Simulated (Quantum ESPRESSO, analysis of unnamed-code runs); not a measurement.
# ZnO (P6_3mc): cell and dielectric tensors by ph.x

Aim: the relaxed cell of ZnO (P6_3mc) and its electronic and static dielectric tensors, which screen a charged defect from its periodic copies.

Calculated with Quantum ESPRESSO 7.5; Quantum ESPRESSO plane-wave DFT, PBEsol, GBRV 1.5 PBEsol potentials.

**1. Starting point**

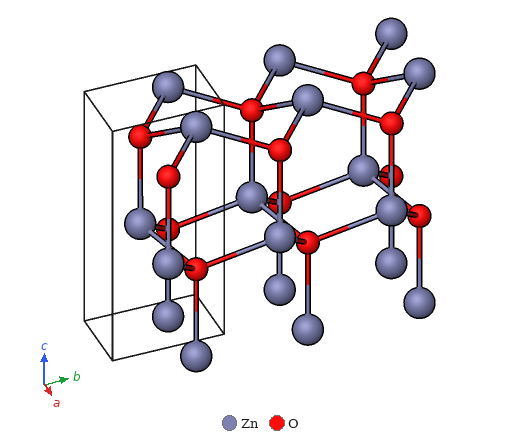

The cell as given, slightly off an axis (zinc blue, oxygen red). 2×3×1 cells are drawn. Some periodic images of atoms are drawn too.

**2. Relaxing cell and atoms**

Linear response needs a structure at rest, so cell and atoms are relaxed first, and a last SCF run takes the basis of the final cell.

pw.in reads:

```
&CONTROL
  calculation = 'vc-relax'
  prefix = 'pwscf'
  outdir = './tmp'
  pseudo_dir = './pseudo'
  tprnfor = .true.
  tstress = .true.
  disk_io = 'low'
  nstep = 70
  forc_conv_thr = 0.00019
  etot_conv_thr = 0.0001
/
&SYSTEM
  ibrav = 0
  nat = 4
  ntyp = 2
  ecutwfc = 40
  ecutrho = 324
  nbnd = 30
  occupations = 'fixed'
/
&ELECTRONS
  conv_thr = 4d-09
  electron_maxstep = 100
  mixing_beta = 0.5
/
&IONS
  ion_dynamics = 'bfgs'
/
&CELL
  press_conv_thr = 0.3
/
ATOMIC_SPECIES
Zn    65.3800 zn_pbesol_v1.uspp.F.UPF
O     15.9990 o_pbesol_v1.2.uspp.F.UPF
CELL_PARAMETERS angstrom
   3.2373510000    0.0000000000    0.0000000000
  -1.6186755000    2.8036282000    0.0000000000
   0.0000000000    0.0000000000    5.2220613000
ATOMIC_POSITIONS crystal
Zn     0.6666666700    0.3333333300    0.5005917000
Zn     0.3333333300    0.6666666700    0.0005917000
O      0.6666666700    0.3333333300    0.8797183000
O      0.3333333300    0.6666666700    0.3797183000
K_POINTS automatic
9 9 5 0 0 0
```

On the command line:

```bash
> OMP_NUM_THREADS=1 mpirun -n 4 pw.x -nk 4 -in pw.in > pw.out
```

Log:

```text
[shortened: banners, details of potentials and solvers, and blank lines are left out]
     Message from routine setup:
     using ibrav=0 with symmetry is DISCOURAGED, use correct ibrav instead
     K-points division:     npool     =       4
     G-vector sticks info
     bravais-lattice index     =            0
     lattice parameter (alat)  =       6.1177  a.u.
     unit-cell volume          =     319.8518 (a.u.)^3
     number of atoms/cell      =            4
     number of atomic types    =            2
     number of electrons       =        52.00
     number of Kohn-Sham states=           30
     kinetic-energy cutoff     =      40.0000  Ry
     charge density cutoff     =     324.0000  Ry
     scf convergence threshold =      4.0E-09
     mixing beta               =       0.5000
     number of iterations used =            8  plain     mixing
     energy convergence thresh.=      1.0E-04
     force convergence thresh. =      1.9E-04
     press convergence thresh. =      3.0E-01
     Exchange-correlation= SLA  PW   PSX  PSC
                           (   1   4  10   8   0   0   0)
     nstep                     =           70
     crystal axes: (cart. coord. in units of alat)
               a(1) = (   1.000000   0.000000   0.000000 )
               a(2) = (  -0.500000   0.866025   0.000000 )
               a(3) = (   0.000000   0.000000   1.613066 )
     PseudoPot. # 1 for Zn read from file:
     zn_pbesol_v1.uspp.F.UPF
     Pseudo is Ultrasoft, Zval = 20.0
[...]
PseudoPot. # 2 for O  read from file:
     o_pbesol_v1.2.uspp.F.UPF
     Pseudo is Ultrasoft + core correction, Zval =  6.0
[...]
atomic species   valence    mass     pseudopotential
     Zn               20.00    65.38000     Zn( 1.00)
     O                 6.00    15.99900     O ( 1.00)
     12 Sym. Ops. (no inversion) found ( 6 have fractional translation)
     site n.     atom                  positions (alat units)
         1        Zn     tau(   1) = (   0.5000000   0.2886751   0.8074875  )
         2        Zn     tau(   2) = (  -0.0000000   0.5773503   0.0009545  )
[...]
number of k points=    36
                       cart. coord. in units 2pi/alat
        k(    1) = (   0.0000000   0.0000000   0.0000000), wk =   0.0049383
        k(    2) = (   0.0000000   0.0000000   0.1239875), wk =   0.0098765
[...]
Dense  grid:    31551 G-vectors     FFT dimensions: (  36,  36,  60)
     Smooth grid:    10959 G-vectors     FFT dimensions: (  25,  25,  40)
     starting charge      51.9997, renormalised to      52.0000
     Self-consistent Calculation
     iteration #  1     ecut=    40.00 Ry     beta= 0.50
     total energy              =    -986.77353509 Ry
     estimated scf accuracy    <       0.80033206 Ry
     iteration #  2     ecut=    40.00 Ry     beta= 0.50
[...]
total energy              =    -987.07216606 Ry
     estimated scf accuracy    <       0.00000002 Ry
     iteration #  9     ecut=    40.00 Ry     beta= 0.50
[...]
k = 0.0000 0.0000 0.0000 (  1387 PWs)   bands (ev):
[...]
k = 0.0000 0.0000 0.1240 (  1376 PWs)   bands (ev):
[...]
[... the bands of further k-points are left out ...]
     highest occupied, lowest unoccupied level (ev):     8.7345    9.4488
!    total energy              =    -987.07216606 Ry
     estimated scf accuracy    <          1.9E-09 Ry
[...]
convergence has been achieved in   9 iterations
     Forces acting on atoms (cartesian axes, Ry/au):
     atom    1 type  1   force =     0.00000000    0.00000000   -0.00002091
     atom    2 type  1   force =     0.00000000    0.00000000   -0.00002091
[...]
Total force =     0.000042     Total SCF correction =     0.000008
[...]
total   stress  (Ry/bohr**3)                   (kbar)     P=       -1.84
  -0.00001417   0.00000000   0.00000000           -2.08        0.00        0.00
   0.00000000  -0.00001417   0.00000000            0.00       -2.08        0.00
[...]
number of scf cycles    =   1
     number of bfgs steps    =   0
     enthalpy           new  =    -987.0721660638 Ry
     new trust radius        =       0.0012673270 bohr
[...]
new unit-cell volume =    319.55118 a.u.^3 (    47.35260 Ang^3 )
[...]
CELL_PARAMETERS (angstrom)
   3.236203972   0.000000000   0.000000000
  -1.618101986   2.802634844   0.000000000
[...]
ATOMIC_POSITIONS (crystal)
Zn               0.6666666700        0.3333333300        0.5005895806
Zn               0.3333333300        0.6666666700        0.0005895806
[...]
Self-consistent Calculation
[...]
k = 0.0000 0.0000 0.0000 (  1387 PWs)   bands (ev):
[...]
k = 0.0000 0.0000 0.1240 (  1376 PWs)   bands (ev):
[...]
[... the bands of further k-points are left out ...]
     highest occupied, lowest unoccupied level (ev):     8.7473    9.4625
!    total energy              =    -987.07216738 Ry
[...]
convergence has been achieved in   4 iterations
     Forces acting on atoms (cartesian axes, Ry/au):
[...]
Total force =     0.000067     Total SCF correction =     0.000002
          total   stress  (Ry/bohr**3)                   (kbar)     P=       -0.21
[...]
number of scf cycles    =   3
     number of bfgs steps    =   2
     enthalpy           old  =    -987.0721673492 Ry
     enthalpy           new  =    -987.0721673784 Ry
     CASE: enthalpy          _new < enthalpy          _old
     new trust radius        =       0.0001265903 bohr
[...]
new unit-cell volume =    319.59561 a.u.^3 (    47.35918 Ang^3 )
[...]
CELL_PARAMETERS (angstrom)
[...]
ATOMIC_POSITIONS (crystal)
[...]
Self-consistent Calculation
[...]
End of self-consistent calculation
          k = 0.0000 0.0000 0.0000 (  1387 PWs)   bands (ev):
  -114.3567-114.3565 -68.7173 -68.7142 -68.7121 -68.7121 -68.7115 -68.7115
    -9.2929  -8.5341   2.9864   2.9864   2.9977   3.0322   3.1808   3.1808
     4.1917   4.1917   4.4065   4.4065   4.6836   7.9405   7.9405   8.6548
[...]
k =-0.0000-0.0000 0.1240 (  1376 PWs)   bands (ev):
  -114.3567-114.3565 -68.7170 -68.7145 -68.7120 -68.7120 -68.7115 -68.7115
    -9.2244  -8.6107   2.8619   2.9569   2.9966   2.9966   3.1529   3.1529
     4.2195   4.2195   4.3943   4.3943   5.1035   7.9251   8.0189   8.0189
[...]
[... the bands of further k-points are left out ...]
     highest occupied, lowest unoccupied level (ev):     8.7480    9.4632
!    total energy              =    -987.07216651 Ry
[...]
The total energy is the sum of the following terms:
     one-electron contribution =    -804.10365684 Ry
     hartree contribution      =     423.41235037 Ry
     xc contribution           =     -98.07380752 Ry
     ewald contribution        =    -508.30705251 Ry
     convergence has been achieved in  11 iterations
     Forces acting on atoms (cartesian axes, Ry/au):
     atom    1 type  1   force =    -0.00000000   -0.00000000    0.00004476
     atom    2 type  1   force =     0.00000000    0.00000000    0.00004476
[...]
Total force =     0.000090     Total SCF correction =     0.000001
          total   stress  (Ry/bohr**3)                   (kbar)     P=       -0.14
  -0.00000146  -0.00000000   0.00000000           -0.21       -0.00        0.00
  -0.00000000  -0.00000146   0.00000000           -0.00       -0.21        0.00
[...]
JOB DONE.
```

The job ended after 25 s (4 MPI ranks of Arm Neoverse V1, shared host; peak memory 0.36 GiB).

The volume goes from 47.40 to 47.36 Å³, a change of -0.1 %.

**3. Response to a field and to displacements**

After an SCF run on the relaxed cell, ph.x solves the response to a uniform field (electronic tensor, Born charges) and to each displacement at the zone centre; dynmat.x imposes the sum rule and adds the polar modes' share, which gives the static tensor.

pw.in reads:

```
&CONTROL
  calculation = 'scf'
  prefix = 'pwscf'
  outdir = './tmp'
  pseudo_dir = './pseudo'
  tprnfor = .true.
  disk_io = 'low'
/
&SYSTEM
  ibrav = 0
  nat = 4
  ntyp = 2
  ecutwfc = 40
  ecutrho = 324
  nbnd = 30
  occupations = 'fixed'
/
&ELECTRONS
  conv_thr = 4d-09
  electron_maxstep = 100
  mixing_beta = 0.5
/
ATOMIC_SPECIES
Zn    65.3800 zn_pbesol_v1.uspp.F.UPF
O     15.9990 o_pbesol_v1.2.uspp.F.UPF
CELL_PARAMETERS angstrom
   3.2362195409    0.0000000000    0.0000000000
  -1.6181097705    2.8026483277    0.0000000000
   0.0000000000    0.0000000000    5.2215280762
ATOMIC_POSITIONS crystal
Zn     0.6666666700    0.3333333300    0.5005987814
Zn     0.3333333300    0.6666666700    0.0005987814
O      0.6666666700    0.3333333300    0.8797112186
O      0.3333333300    0.6666666700    0.3797112186
K_POINTS automatic
8 8 6 0 0 0
```

ph.in reads:

```
dielectric tensors
&INPUTPH
  prefix = 'pwscf'
  outdir = './tmp'
  tr2_ph = 1d-15
  epsil = .true.
  trans = .true.
  fildyn = 'dyn'
  alpha_mix(1) = 0.5
/
0.0 0.0 0.0
```

dynmat.in reads:

```
&INPUT
  fildyn = 'dyn'
  asr = 'crystal'
  lperm = .true.
/
```

On the command line:

```bash
> OMP_NUM_THREADS=1 mpirun -n 4 pw.x -nk 4 -in pw.in > pw.out
> OMP_NUM_THREADS=1 mpirun -n 4 ph.x -nk 4 -in ph.in > ph.out
> OMP_NUM_THREADS=1 dynmat.x -in dynmat.in > dynmat.out
```

Log:

```text
[shortened: banners, details of potentials and solvers, and blank lines are left out]
[banner, memory and clock lines left out]
     ./tmp/pwscf.save/
     IMPORTANT: XC functional enforced from input :
     Exchange-correlation= PBESOL
                           (   1   4  10   8   0   0   0)
     Any further DFT definition will be discarded
     Please, verify this is what you really want
     G-vector sticks info
     Number and degeneracy of irreps per q-point
       N         xq(1)         xq(2)         xq(3)   N irreps
       1   0.000000000   0.000000000   0.000000000       8
        1   1   1   1   2   2   2   2
     Calculation of q =    0.0000000   0.0000000   0.0000000
     dielectric tensors
     bravais-lattice index     =            0
     lattice parameter (alat)  =       6.1156  a.u.
     unit-cell volume          =     319.5956 (a.u.)^3
     number of atoms/cell      =            4
     number of atomic types    =            2
     kinetic-energy cut-off    =      40.0000  Ry
     charge density cut-off    =     324.0000  Ry
     convergence threshold     =      1.0E-15
     beta                      =       0.5000
     number of iterations used =            4
     Exchange-correlation= PBESOL
                           (   1   4  10   8   0   0   0)
     crystal axes: (cart. coord. in units of alat)
               a(1) = (  1.0000  0.0000  0.0000 )
               a(2) = ( -0.5000  0.8660  0.0000 )
               a(3) = (  0.0000  0.0000  1.6135 )
     Atoms inside the unit cell:
     site n.  atom      mass           positions (alat units)
        1  Zn     65.3800   tau(    1) = (    0.50000    0.28868    0.80770  )
        2  Zn     65.3800   tau(    2) = (   -0.00000    0.57735    0.00097  )
        3  O      15.9990   tau(    3) = (    0.50000    0.28868    1.41938  )
        4  O      15.9990   tau(    4) = (   -0.00000    0.57735    0.61265  )
     Computing dynamical matrix for
                    q = (   0.0000000   0.0000000   0.0000000 )
     13 Sym.Ops. (with q -> -q+G )
     G cutoff =  306.9439  (  31515 G-vectors)     FFT grid: ( 36, 36, 60)
     G cutoff =  151.5772  (  10959 G-vectors)  smooth grid: ( 25, 25, 40)
     number of k points=    40
                       cart. coord. in units 2pi/alat
        k(    1) = (   0.0000000   0.0000000   0.0000000), wk =   0.0052083
[... left out ...]
     PseudoPot. # 1 for Zn read from file:
     zn_pbesol_v1.uspp.F.UPF
     Pseudo is Ultrasoft, Zval = 20.0
[...]
PseudoPot. # 2 for O  read from file:
     o_pbesol_v1.2.uspp.F.UPF
     Pseudo is Ultrasoft + core correction, Zval =  6.0
[...]
Mode symmetry, C_6v (6mm)  point group:
     Electric field:
     Dielectric constant
     Born effective charges as d Force / d E
     Atomic displacements:
     There are    8 irreducible representations
     Representation     1      1 modes -  To be done
     Representation     2      1 modes -  To be done
     Representation     3      1 modes -  To be done
     Representation     4      1 modes -  To be done
     Representation     5      2 modes -  To be done
     Representation     6      2 modes -  To be done
[... left out ...]
      Ex  (        2.13966       -0.00000        0.00000 )
      Ey  (       -0.00000        2.13966       -0.00000 )
      Ez  (        0.00000       -0.00000        2.17959 )
           atom    2  Zn    Mean Z*:        2.15297
      Ex  (        2.13966       -0.00000        0.00000 )
      Ey  (       -0.00000        2.13966        0.00000 )
      Ez  (        0.00000        0.00000        2.17959 )
           atom    3  O     Mean Z*:       -2.16043
      Ex  (       -2.14981       -0.00000        0.00000 )
      Ey  (       -0.00000       -2.14981        0.00000 )
      Ez  (        0.00000        0.00000       -2.18169 )
           atom    4  O     Mean Z*:       -2.16043
      Ex  (       -2.14981       -0.00000       -0.00000 )
      Ey  (       -0.00000       -2.14981       -0.00000 )
      Ez  (        0.00000        0.00000       -2.18169 )
          Effective charges Sum: Mean:       -0.01494
             -0.02030       -0.00000        0.00000
[... left out ...]
          Effective charges (d Force / dE) in cartesian axis with asr applied:
           atom    1  Zn    Mean Z*:        2.15670
      E*x (        2.14473       -0.00000       -0.00000 )
      E*y (       -0.00000        2.14473       -0.00000 )
      E*z (       -0.00000       -0.00000        2.18064 )
           atom    2  Zn    Mean Z*:        2.15670
      E*x (        2.14473       -0.00000        0.00000 )
      E*y (       -0.00000        2.14473        0.00000 )
      E*z (        0.00000        0.00000        2.18064 )
           atom    3  O     Mean Z*:       -2.15670
      E*x (       -2.14473        0.00000       -0.00000 )
      E*y (        0.00000       -2.14473        0.00000 )
      E*z (       -0.00000       -0.00000       -2.18064 )
           atom    4  O     Mean Z*:       -2.15670
      E*x (       -2.14473        0.00000       -0.00000 )
      E*y (        0.00000       -2.14473        0.00000 )
      E*z (        0.00000        0.00000       -2.18064 )
     Representation #   1 mode #   1
     Self-consistent Calculation
[... left out ...]
     Self-consistent Calculation
[... left out ...]
     Self-consistent Calculation
[... left out ...]
          Dielectric constant in cartesian axis
          (       6.129172446       0.000000000       0.000000000 )
          (       0.000000000       6.129172471       0.000000000 )
          (       0.000000000       0.000000000       5.768239824 )
[... left out ...]
     freq (    1) =      -0.758057 [THz] =     -25.286057 [cm-1]
     freq (    2) =      -0.464382 [THz] =     -15.490105 [cm-1]
     freq (    3) =      -0.464382 [THz] =     -15.490105 [cm-1]
     freq (    4) =       2.571243 [THz] =      85.767434 [cm-1]
     freq (    5) =       2.571243 [THz] =      85.767435 [cm-1]
     freq (    6) =       7.528577 [THz] =     251.126288 [cm-1]
     freq (    7) =      11.070506 [THz] =     369.272328 [cm-1]
     freq (    8) =      11.670264 [THz] =     389.278120 [cm-1]
     freq (    9) =      11.670264 [THz] =     389.278120 [cm-1]
     freq (   10) =      12.639212 [THz] =     421.598717 [cm-1]
     freq (   11) =      12.639212 [THz] =     421.598718 [cm-1]
     freq (   12) =      15.924994 [THz] =     531.200609 [cm-1]
[... left out ...]
     freq (   1-   1) =        -25.3  [cm-1]   --> A_1             I+R
     freq (   2-   3) =        -15.5  [cm-1]   --> E_1             I+R
     freq (   4-   5) =         85.8  [cm-1]   --> E_2             R
     freq (   6-   6) =        251.1  [cm-1]   --> B_1
     freq (   7-   7) =        369.3  [cm-1]   --> A_1             I+R
     freq (   8-   9) =        389.3  [cm-1]   --> E_1             I+R
     freq (  10-  11) =        421.6  [cm-1]   --> E_2             R
     freq (  12-  12) =        531.2  [cm-1]   --> B_1
```

The job ended after 7.9 min (4 MPI ranks; peak memory 0.41 GiB; 32 min of CPU time).

dynmat.x ends with

```
# mode   [cm-1]    [THz]      IR
    1     -0.00   -0.0000    0.0000
    2      0.00    0.0000    0.0000
    3      0.00    0.0000    0.0000
    4     85.77    2.5712    0.0000
    5     85.77    2.5712    0.0000
    6    251.13    7.5286    0.0000
    7    368.45   11.0458   17.0702
    8    388.61   11.6503   16.5128
    9    388.61   11.6503   16.5128
   10    421.60   12.6392    0.0000
   11    421.60   12.6392    0.0000
   12    531.20   15.9250    0.0000

Electronic dielectric permittivity tensor (relative, adimensional)
         6.129172    0.000000    0.000000
         0.000000    6.129172    0.000000
         0.000000    0.000000    5.768240

 ... with zone-center polar mode contributions
        11.053378   -0.000000    0.000000
        -0.000000   11.053378   -0.000000
         0.000000   -0.000000   11.431062
```

Electronic dielectric tensor:

```
6.13 0.00 0.00
0.00 6.13 0.00
0.00 0.00 5.77
```

Static dielectric tensor:

```
11.05  0.00  0.00
 0.00 11.05  0.00
 0.00  0.00 11.43
```

Optical modes at the zone centre without the long-range field (cm⁻¹): 86, 86, 251, 368, 389, 389, 422, 422, 531.

**4. Results**

```yaml
electronic_dielectric_constant_mean: 6.01
static_dielectric_constant_mean: 11.18
lowest_optical_mode: 86 cm⁻¹
highest_optical_mode_without_the_long_range_field: 531 cm⁻¹
```

**Reading.** The electrons alone screen by 6.01 on average and the ions raise this to 11.18, so the ions give 46 % of the static constant. All optical modes are real, so the cell is stable against zone-centre distortions; other wavevectors weren't tested. Before the sum rule the lowest modes stood at -25 cm⁻¹, a measure of the numerical error of soft modes. A semilocal functional tends to give too large an electronic constant, the mesh wasn't converged for it, and all is harmonic and at 0 K.

[Logs are printed without paths, hosts, clocks, repeated set-up lines and the standing remarks that a program may print on its own settings, such as how far it seeks lower states.]

[Hosts, paths, dates, database ids (printed as entryN), source tags and the programs' standing remarks are cut or masked in the printed files.]
